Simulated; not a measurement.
**Run report: CH7BGaNO, molecular dynamics (part 1 of 2)**

- system: CH7BGaNO
- method: RKS revPBE-d3bjatm/def2-SVP

The geometry comes from this level: PBE0-D4/def2-TZVP. Figures and captions count atoms from 1; the log counts them from 0 in places.

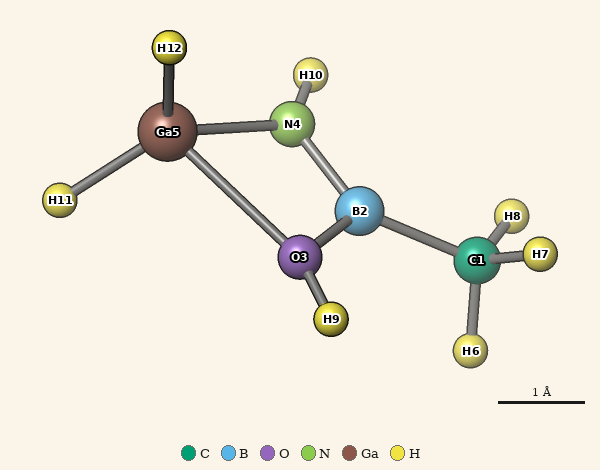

Figure 1. The structure as given in the input (ball-and-stick view, seen at a tilt; atoms are numbered from 1 in the order of the input). Sticks mark near contacts.

### Results in brief

- outcome: finished
- mean temperature over the second half: 377 K
- trajectory: 30 steps, 30 fs
- ensemble: nve
- temperature in the input: 700 K
- time step: 1 fs
- potential energy (last step): −57729.0933 eV
- mean-field energy (last step): −57728.5483 eV
- dispersion energy (last step): −0.5450 eV
- SCF solution under orbital rotations (last step): stable
- largest force (length of the vector) (last step): 4.104 eV/Å
- dipole moment (last step): 1.78 D
- hardware: 4 threads of Arm Neoverse V2, 23 GiB of memory available, shared host
- wall time: 36 s (CPU time 2.3 min)
- peak memory: 0.48 GiB

### Remarks

So short a trajectory is not equilibrated.

### Input file
```yaml
crystal:
  periodic: [false, false, false]
  atoms:
    - {symbol: C, position_ang: [-1.381323, -0.620232, 1.189088]}
    - {symbol: B, position_ang: [-0.282138, -0.061922, 0.221377]}
    - {symbol: O, position_ang: [0.770323, -0.903550, -0.266841]}
    - {symbol: N, position_ang: [-0.062252, 1.185342, -0.333563]}
    - {symbol: Ga, position_ang: [1.516453, 0.834010, -1.353967]}
    - {symbol: H, position_ang: [-0.936691, -1.007009, 2.112211]}
    - {symbol: H, position_ang: [-1.927622, -1.451471, 0.730823]}
    - {symbol: H, position_ang: [-2.111565, 0.140779, 1.468199]}
    - {symbol: H, position_ang: [0.822658, -1.822471, -0.009039]}
    - {symbol: H, position_ang: [-0.632731, 1.995600, -0.182231]}
    - {symbol: H, position_ang: [2.893268, 1.201375, -0.698841]}
    - {symbol: H, position_ang: [1.331620, 0.509539, -2.877217]}
basis:
  gaussian: {orbitals: def2-SVP}
hamiltonian: {xc: {name: revPBE}, dispersion: d3bjatm}
md: {timestep: 1 fs, n_steps: 30, ensemble: nve, temperature: 700, initial_velocities: maxwell_boltzmann, seed: 351}
```

Launched with:
```bash
dft run in.yaml --threads 4 --pin off --events-out ev --progress --plain --max-ram 10444MiB
```

### What the program printed
```
Functional definition: revPBE
  name "revPBE"
  cite "Zhang & Yang, Phys. Rev. Lett. 80, 890 (1998) doi:10.1103/PhysRevLett.80.890"
  cite "Perdew, Burke & Ernzerhof, Phys. Rev. Lett. 77, 3865 (1996) doi:10.1103/PhysRevLett.77.3865"
  parameter kappa = 1.245
  parameter beta = 0.06672455060314922
  exchange = pbe_x(kappa = kappa, mu = beta*pi^2/3)
  correlation = pbe_c(beta = beta)
1388 factors; their error is unknown
mean field evaluation 1: about -57712.8840 eV, gradient 9.0e1 eV
mean field evaluation 2: about -57637.9572 eV, gradient 1.7e2 eV
mean field evaluation 4: about -57728.6090 eV, gradient 1.5e1 eV
mean field evaluation 8: about -57729.1039 eV, gradient 2.0e-1 eV
mean field evaluation 16: about -57729.0478 eV, gradient 8.6e-4 eV
mean field -57729.04776969 eV, -2121.5033753822 hartree, gradient 5.6e-5 eV, S^2 0.000000; 0 other end points of the search recorded, 0 dependent functions left out
the calculation of the forces begins
reference -57729.04782389 eV, -2121.5033773741 hartree; 32, 32 occupied and 91, 91 virtual orbitals, 1388 factors
md step     0: t =     0.00 fs  T =   700.0 K  F+E_penalty+E_count = -57729.60662114 eV  E_kin = 0.904820 eV  conserved = -57728.70180114 eV  (29 SCF iters)
these checks for a lower state are left out or cut short: starts, cluster_reference, orbital_swaps, neighbouring_geometries, increment
1388 factors; their error is unknown
mean field -57728.94809507 eV, -2121.4997124073 hartree, gradient 1.4e-5 eV, S^2 0.000000; 0 other end points of the search recorded, 0 dependent functions left out
the calculation of the forces begins
reference -57728.94814957 eV, -2121.4997144104 hartree; 32, 32 occupied and 91, 91 virtual orbitals, 1388 factors
md step     1: t =     1.00 fs  T =   630.4 K  F+E_penalty+E_count = -57729.50456404 eV  E_kin = 0.814793 eV  conserved = -57728.68977120 eV  (30 SCF iters, 3 dispersion substeps)
[... from here on the SCF iterations and repeated set-up lines of each step are left out, up to the last step ...]
md step     2: t =     2.00 fs  T =   443.3 K  F+E_penalty+E_count = -57729.24214746 eV  E_kin = 0.572974 eV  conserved = -57728.66917313 eV  (30 SCF iters, 3 dispersion substeps)
md step     3: t =     3.00 fs  T =   345.1 K  F+E_penalty+E_count = -57729.11310272 eV  E_kin = 0.446134 eV  conserved = -57728.66696903 eV  (30 SCF iters, 3 dispersion substeps)
md step     4: t =     4.00 fs  T =   375.5 K  F+E_penalty+E_count = -57729.16257477 eV  E_kin = 0.485434 eV  conserved = -57728.67714096 eV  (30 SCF iters, 3 dispersion substeps)
md step     5: t =     5.00 fs  T =   425.9 K  F+E_penalty+E_count = -57729.23742709 eV  E_kin = 0.550471 eV  conserved = -57728.68695622 eV  (30 SCF iters, 3 dispersion substeps)
md step     6: t =     6.00 fs  T =   390.4 K  F+E_penalty+E_count = -57729.19075992 eV  E_kin = 0.504641 eV  conserved = -57728.68611926 eV  (30 SCF iters, 3 dispersion substeps)
md step     7: t =     7.00 fs  T =   288.9 K  F+E_penalty+E_count = -57729.04811036 eV  E_kin = 0.373482 eV  conserved = -57728.67462805 eV  (30 SCF iters, 3 dispersion substeps)
md step     8: t =     8.00 fs  T =   239.9 K  F+E_penalty+E_count = -57728.98096557 eV  E_kin = 0.310068 eV  conserved = -57728.67089762 eV  (31 SCF iters, 3 dispersion substeps)
md step     9: t =     9.00 fs  T =   296.0 K  F+E_penalty+E_count = -57729.05793373 eV  E_kin = 0.382593 eV  conserved = -57728.67534087 eV  (30 SCF iters, 3 dispersion substeps)
md step    10: t =    10.00 fs  T =   398.8 K  F+E_penalty+E_count = -57729.20154596 eV  E_kin = 0.515488 eV  conserved = -57728.68605830 eV  (30 SCF iters, 3 dispersion substeps)
md step    11: t =    11.00 fs  T =   437.5 K  F+E_penalty+E_count = -57729.25408662 eV  E_kin = 0.565509 eV  conserved = -57728.68857788 eV  (30 SCF iters, 3 dispersion substeps)
md step    12: t =    12.00 fs  T =   388.8 K  F+E_penalty+E_count = -57729.17976948 eV  E_kin = 0.502552 eV  conserved = -57728.67721776 eV  (30 SCF iters, 3 dispersion substeps)
md step    13: t =    13.00 fs  T =   353.2 K  F+E_penalty+E_count = -57729.12913194 eV  E_kin = 0.456514 eV  conserved = -57728.67261788 eV  (30 SCF iters, 3 dispersion substeps)
md step    14: t =    14.00 fs  T =   371.2 K  F+E_penalty+E_count = -57729.16189215 eV  E_kin = 0.479806 eV  conserved = -57728.68208620 eV  (30 SCF iters, 3 dispersion substeps)
md step    15: t =    15.00 fs  T =   373.7 K  F+E_penalty+E_count = -57729.16381976 eV  E_kin = 0.483094 eV  conserved = -57728.68072529 eV  (29 SCF iters, 3 dispersion substeps)
md step    16: t =    16.00 fs  T =   369.1 K  F+E_penalty+E_count = -57729.15084982 eV  E_kin = 0.477057 eV  conserved = -57728.67379319 eV  (30 SCF iters, 3 dispersion substeps)
md step    17: t =    17.00 fs  T =   401.8 K  F+E_penalty+E_count = -57729.20188643 eV  E_kin = 0.519322 eV  conserved = -57728.68256481 eV  (29 SCF iters, 3 dispersion substeps)
md step    18: t =    18.00 fs  T =   397.9 K  F+E_penalty+E_count = -57729.20230967 eV  E_kin = 0.514341 eV  conserved = -57728.68796906 eV  (30 SCF iters, 3 dispersion substeps)
md step    19: t =    19.00 fs  T =   318.8 K  F+E_penalty+E_count = -57729.08695603 eV  E_kin = 0.412035 eV  conserved = -57728.67492121 eV  (29 SCF iters, 3 dispersion substeps)
md step    20: t =    20.00 fs  T =   286.5 K  F+E_penalty+E_count = -57729.03674807 eV  E_kin = 0.370332 eV  conserved = -57728.66641646 eV  (31 SCF iters, 3 dispersion substeps)
md step    21: t =    21.00 fs  T =   376.5 K  F+E_penalty+E_count = -57729.16636110 eV  E_kin = 0.486679 eV  conserved = -57728.67968248 eV  (30 SCF iters, 3 dispersion substeps)
md step    22: t =    22.00 fs  T =   464.9 K  F+E_penalty+E_count = -57729.29378278 eV  E_kin = 0.600869 eV  conserved = -57728.69291352 eV  (30 SCF iters, 3 dispersion substeps)
md step    23: t =    23.00 fs  T =   424.9 K  F+E_penalty+E_count = -57729.23443491 eV  E_kin = 0.549285 eV  conserved = -57728.68515014 eV  (30 SCF iters, 3 dispersion substeps)
md step    24: t =    24.00 fs  T =   330.5 K  F+E_penalty+E_count = -57729.09760287 eV  E_kin = 0.427197 eV  conserved = -57728.67040626 eV  (30 SCF iters, 3 dispersion substeps)
md step    25: t =    25.00 fs  T =   321.1 K  F+E_penalty+E_count = -57729.08813500 eV  E_kin = 0.415104 eV  conserved = -57728.67303081 eV  (30 SCF iters, 3 dispersion substeps)
md step    26: t =    26.00 fs  T =   388.0 K  F+E_penalty+E_count = -57729.18224752 eV  E_kin = 0.501564 eV  conserved = -57728.68068389 eV  (30 SCF iters, 3 dispersion substeps)
md step    27: t =    27.00 fs  T =   442.2 K  F+E_penalty+E_count = -57729.25568692 eV  E_kin = 0.571584 eV  conserved = -57728.68410266 eV  (30 SCF iters, 3 dispersion substeps)
md step    28: t =    28.00 fs  T =   434.1 K  F+E_penalty+E_count = -57729.24390483 eV  E_kin = 0.561167 eV  conserved = -57728.68273795 eV  (30 SCF iters, 3 dispersion substeps)
md step    29: t =    29.00 fs  T =   375.9 K  F+E_penalty+E_count = -57729.16435152 eV  E_kin = 0.485952 eV  conserved = -57728.67839934 eV  (31 SCF iters, 3 dispersion substeps)
these checks for a lower state are left out or cut short: starts, cluster_reference, orbital_swaps, neighbouring_geometries, increment
1388 factors; their error is unknown
mean field -57728.54821838 eV, -2121.4850172102 hartree, gradient 1.6e-5 eV, S^2 0.000000; 0 other end points of the search recorded, 0 dependent functions left out
the calculation of the forces begins
reference -57728.54827358 eV, -2121.4850192388 hartree; 32, 32 occupied and 91, 91 virtual orbitals, 1388 factors
1388 factors; their error is unknown
mean field evaluation 256: about -57727.9721 eV, gradient 1.7e1 eV
mean field -57728.54821838 eV, -2121.4850172102 hartree, gradient 1.6e-5 eV, S^2 0.000000; 1 other end points of the search recorded, 0 dependent functions left out
the calculation of the forces begins
reference -57728.54827358 eV, -2121.4850192388 hartree; 32, 32 occupied and 91, 91 virtual orbitals, 1388 factors
md step    30: t =    30.00 fs  T =   326.0 K  F+E_penalty+E_count = -57729.09322789 eV  E_kin = 0.421425 eV  conserved = -57728.67180275 eV  (30 SCF iters, 3 dispersion substeps)
```

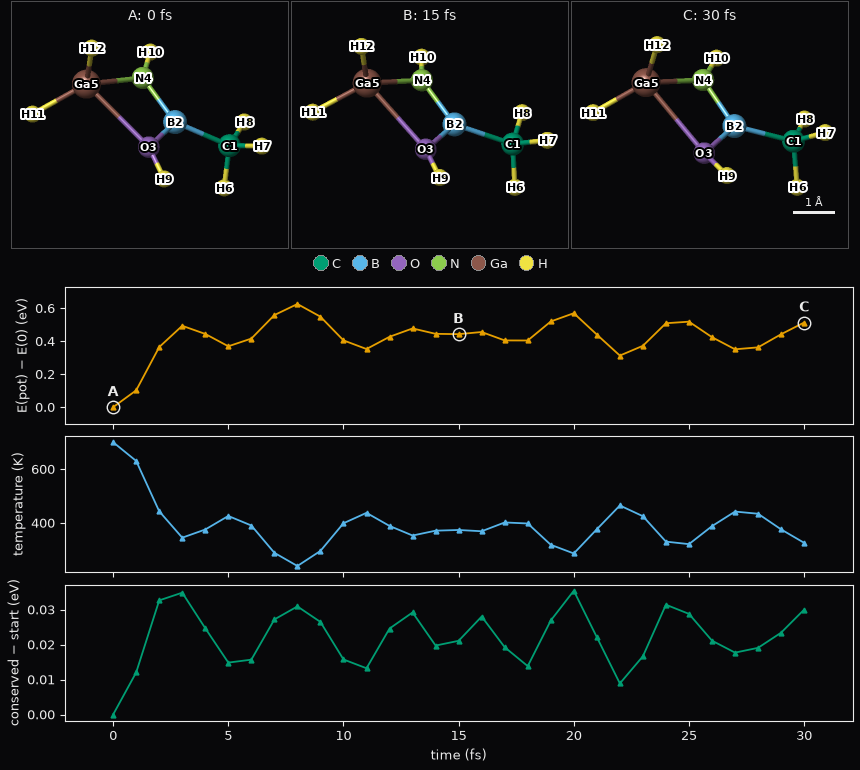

Figure 2. Frames of the molecular dynamics (ball-and-stick, seen at a tilt) above the curves, on which the letters mark them. The trajectory kept here has 31 frames over 30 fs. The temperature starts at 700 K, ranges from 240 to 700 K and averages 377 K over the second half. The potential energy ends 0.513 eV above its first value. The conserved quantity stays within 0.035 eV. After an unweighted best fit of the last frame on the first, the root-mean-square displacement is 0.17 Å, and O3 has moved furthest (0.29 Å).

```
Total energy: -57729.09328309 eV, -2121.5050479688 hartree
Atom 0 at    -1.521234    -0.585310     1.139299 Å, force     2.933917    -1.702079     2.310619 eV/Å
Atom 1 at    -0.237693    -0.107130     0.301358 Å, force     0.143840     0.530735    -0.594991 eV/Å
Atom 2 at     0.914049    -0.953467    -0.192124 Å, force    -1.348873    -0.594024     0.471567 eV/Å
Atom 3 at    -0.060504     1.195751    -0.233516 Å, force    -0.874175     0.156486     0.823336 eV/Å
Atom 4 at     1.514229     0.842997    -1.394112 Å, force    -0.690309     0.094270     0.530147 eV/Å
Atom 5 at    -1.259510    -1.083350     2.213148 Å, force    -0.377928     0.483531    -2.272033 eV/Å
Atom 6 at    -2.158776    -1.221488     0.563831 Å, force    -0.690797    -1.289135    -0.639234 eV/Å
Atom 7 at    -2.146926     0.197525     1.445951 Å, force    -1.141820     2.116117     0.376453 eV/Å
Atom 8 at     0.753849    -1.944576    -0.238698 Å, force     0.192439     1.481989     0.000543 eV/Å
Atom 9 at    -0.741214     1.961499     0.098885 Å, force     1.509517    -1.307640    -0.896498 eV/Å
Atom 10 at     2.865543     1.209851    -0.703262 Å, force     0.289045     0.067545    -0.062239 eV/Å
Atom 11 at     1.164760     0.541579    -2.899736 Å, force     0.055145    -0.037795    -0.047670 eV/Å
Dipole moment:    -0.244458    -0.266901     0.083213 e Å
```

### Trajectory as extended XYZ (Å, eV, eV/Å), 31 frames, from step=0 to step=30
```
12
Properties=species:S:1:pos:R:3:forces:R:3 step=0 time_fs=0.0 energy=-57729.60662 temperature=700.0
C    -1.3813   -0.6202    1.1891    0.1159   0.1004  -0.1154
B    -0.2821   -0.0619    0.2214   -0.1908  -0.2234   0.2080
O     0.7703   -0.9035   -0.2668    0.3507   0.1219  -0.2934
N    -0.0623    1.1853   -0.3336    0.0732   0.3018  -0.1485
Ga    1.5165    0.8340   -1.3540    0.2630   0.0156  -0.1934
H    -0.9367   -1.0070    2.1122    0.2232  -0.2000   0.4610
H    -1.9276   -1.4515    0.7308   -0.2705  -0.4214  -0.2274
H    -2.1116    0.1408    1.4682   -0.3840   0.3920   0.1495
H     0.8227   -1.8225   -0.0090    0.0445  -0.6387   0.1737
H    -0.6327    1.9956   -0.1822   -0.3883   0.5495   0.1034
H     2.8933    1.2014   -0.6988    0.1922   0.0501   0.0957
H     1.3316    0.5095   -2.8772   -0.0292  -0.0479  -0.2132
12
Properties=species:S:1:pos:R:3:forces:R:3 step=1 time_fs=1.0 energy=-57729.50456 temperature=630.4
C    -1.3763   -0.6215    1.1879   -2.4034   0.8263  -1.3092
B    -0.2915   -0.0653    0.2317    0.4270  -0.0859  -0.2646
O     0.7775   -0.8986   -0.2671    0.2376  -1.5543   0.2998
N    -0.0515    1.1759   -0.3345   -1.0726   1.6937   0.2350
Ga    1.5139    0.8343   -1.3544    0.5694  -0.0318  -0.3146
H    -0.9675   -0.9745    2.0934    0.7980  -0.8857   1.7362
H    -1.9634   -1.4570    0.6909    0.4027   0.4375   0.4032
H    -2.1374    0.1797    1.4752    0.6046  -0.6491  -0.3006
H     0.8276   -1.8526   -0.0029   -0.0336   0.9911  -0.3022
H    -0.6232    2.0272   -0.1706    0.4537  -0.7397  -0.1367
H     2.9033    1.2032   -0.6994    0.0693   0.0263   0.0441
H     1.3580    0.5214   -2.8929   -0.0526  -0.0283  -0.0903
12
Properties=species:S:1:pos:R:3:forces:R:3 step=2 time_fs=2.0 energy=-57729.24215 temperature=443.3
C    -1.3733   -0.6222    1.1856   -4.0097   1.1603  -1.9300
B    -0.3005   -0.0687    0.2418    1.0628   0.1021  -0.7564
O     0.7847   -0.8946   -0.2671    0.0695  -2.4953   0.6843
N    -0.0415    1.1677   -0.3354   -1.8321   2.5381   0.5567
Ga    1.5113    0.8347   -1.3548    0.8756  -0.0750  -0.4507
H    -0.9907   -0.9504    2.0913    1.0436  -1.2648   2.4105
H    -1.9954   -1.4583    0.6549    0.8908   0.9595   0.8805
H    -2.1575    0.2124    1.4793    1.1849  -1.2716  -0.5723
H     0.8323   -1.8732    0.0003   -0.0592   1.8885  -0.5675
H    -0.6094    2.0517   -0.1603    0.9098  -1.5340  -0.2961
H     2.9139    1.2052   -0.6995   -0.0581   0.0006  -0.0081
H     1.3839    0.5331   -2.9093   -0.0779  -0.0083   0.0490
12
Properties=species:S:1:pos:R:3:forces:R:3 step=3 time_fs=3.0 energy=-57729.11310 temperature=345.1
C    -1.3734   -0.6219    1.1818   -4.5048   0.9843  -1.2850
B    -0.3086   -0.0720    0.2512    1.6995   0.3202  -1.2381
O     0.7920   -0.8921   -0.2668   -0.1433  -2.6455   0.8477
N    -0.0328    1.1611   -0.3358   -2.1861   2.7565   0.7837
Ga    1.5089    0.8350   -1.3554    1.1534  -0.1164  -0.5787
H    -1.0039   -0.9384    2.1122    0.7755  -1.1513   1.8431
H    -2.0189   -1.4504    0.6272    1.1406   1.1406   1.1513
H    -2.1662    0.2329    1.4780    1.4107  -1.5251  -0.6907
H     0.8364   -1.8757   -0.0020   -0.0370   1.9986  -0.6152
H    -0.5869    2.0615   -0.1528    0.9724  -1.7461  -0.3498
H     2.9240    1.2073   -0.6997   -0.1741  -0.0234  -0.0536
H     1.4091    0.5446   -2.9254   -0.1068   0.0077   0.1854
12
Properties=species:S:1:pos:R:3:forces:R:3 step=4 time_fs=4.0 energy=-57729.16258 temperature=375.5
C    -1.3772   -0.6208    1.1770   -4.1834   0.5425   0.1876
B    -0.3151   -0.0751    0.2595    2.2896   0.5291  -1.6593
O     0.7993   -0.8912   -0.2659   -0.3813  -2.0235   0.7940
N    -0.0255    1.1565   -0.3357   -2.1624   2.3699   0.8915
Ga    1.5067    0.8353   -1.3560    1.3838  -0.1576  -0.6820
H    -1.0097   -0.9375    2.1508    0.2449  -0.7510   0.4663
H    -2.0314   -1.4316    0.6106    1.1561   1.0308   1.2151
H    -2.1614    0.2388    1.4700    1.3527  -1.4782  -0.6822
H     0.8401   -1.8591   -0.0101    0.0226   1.3414  -0.4580
H    -0.5550    2.0546   -0.1487    0.6840  -1.3777  -0.2884
H     2.9324    1.2091   -0.7003   -0.2672  -0.0426  -0.0869
H     1.4332    0.5562   -2.9396   -0.1396   0.0169   0.3024
12
Properties=species:S:1:pos:R:3:forces:R:3 step=5 time_fs=5.0 energy=-57729.23743 temperature=425.9
C    -1.3844   -0.6193    1.1723   -3.3250   0.1281   1.6026
B    -0.3196   -0.0777    0.2663    2.7607   0.6793  -1.9610
O     0.8063   -0.8915   -0.2645   -0.6248  -0.6299   0.5262
N    -0.0198    1.1535   -0.3349   -1.7697   1.3752   0.8462
Ga    1.5047    0.8355   -1.3567    1.5597  -0.1969  -0.7534
H    -1.0131   -0.9437    2.1938   -0.2175  -0.3564  -0.8583
H    -2.0328   -1.4029    0.6057    0.9297   0.6415   1.0613
H    -2.1437    0.2306    1.4555    1.0129  -1.1199  -0.5439
H     0.8441   -1.8296   -0.0226    0.1096  -0.0782  -0.1072
H    -0.5166    2.0346   -0.1473    0.0697  -0.4058  -0.0958
H     2.9383    1.2106   -0.7019   -0.3298  -0.0550  -0.1049
H     1.4560    0.5680   -2.9510   -0.1754   0.0180   0.3881
12
Properties=species:S:1:pos:R:3:forces:R:3 step=6 time_fs=6.0 energy=-57729.19076 temperature=390.4
C    -1.3942   -0.6176    1.1689   -1.9297  -0.1925   2.5512
B    -0.3216   -0.0796    0.2714    3.0388   0.7260  -2.0963
O     0.8129   -0.8922   -0.2629   -0.8368   1.1280   0.1566
N    -0.0152    1.1515   -0.3336   -1.1207  -0.0514   0.6517
Ga    1.5028    0.8358   -1.3575    1.6852  -0.2298  -0.7957
H    -1.0186   -0.9534    2.2287   -0.4988  -0.0827  -1.7244
H    -2.0254   -1.3681    0.6109    0.4380  -0.0429   0.6605
H    -2.1162    0.2116    1.4358    0.3407  -0.3713  -0.2573
H     0.8491   -1.8009   -0.0361    0.1981  -1.8493   0.3185
H    -0.4775    2.0106   -0.1468   -0.7441   1.0135   0.2063
H     2.9410    1.2115   -0.7044   -0.3577  -0.0589  -0.1060
H     1.4771    0.5800   -2.9586   -0.2129   0.0111   0.4348
12
Properties=species:S:1:pos:R:3:forces:R:3 step=7 time_fs=7.0 energy=-57729.04811 temperature=288.9
C    -1.4056   -0.6162    1.1675   -0.0159  -0.4982   3.0299
B    -0.3209   -0.0810    0.2746    3.0752   0.6431  -2.0445
O     0.8190   -0.8922   -0.2611   -0.9478   1.9978  -0.0068
N    -0.0115    1.1494   -0.3319   -0.6158  -1.1605   0.4433
Ga    1.5012    0.8360   -1.3584    1.7715  -0.2500  -0.8177
H    -1.0289   -0.9639    2.2470   -0.6202   0.0741  -2.1165
H    -2.0138   -1.3338    0.6224   -0.2812  -0.9638   0.0318
H    -2.0855    0.1891    1.4137   -0.6488   0.7828   0.1586
H     0.8559   -1.7900   -0.0466    0.2323  -2.7239   0.5069
H    -0.4456    1.9963   -0.1444   -1.3502   2.1546   0.4675
H     2.9403    1.2118   -0.7079   -0.3489  -0.0533  -0.0902
H     1.4962    0.5920   -2.9621   -0.2501  -0.0030   0.4378
```
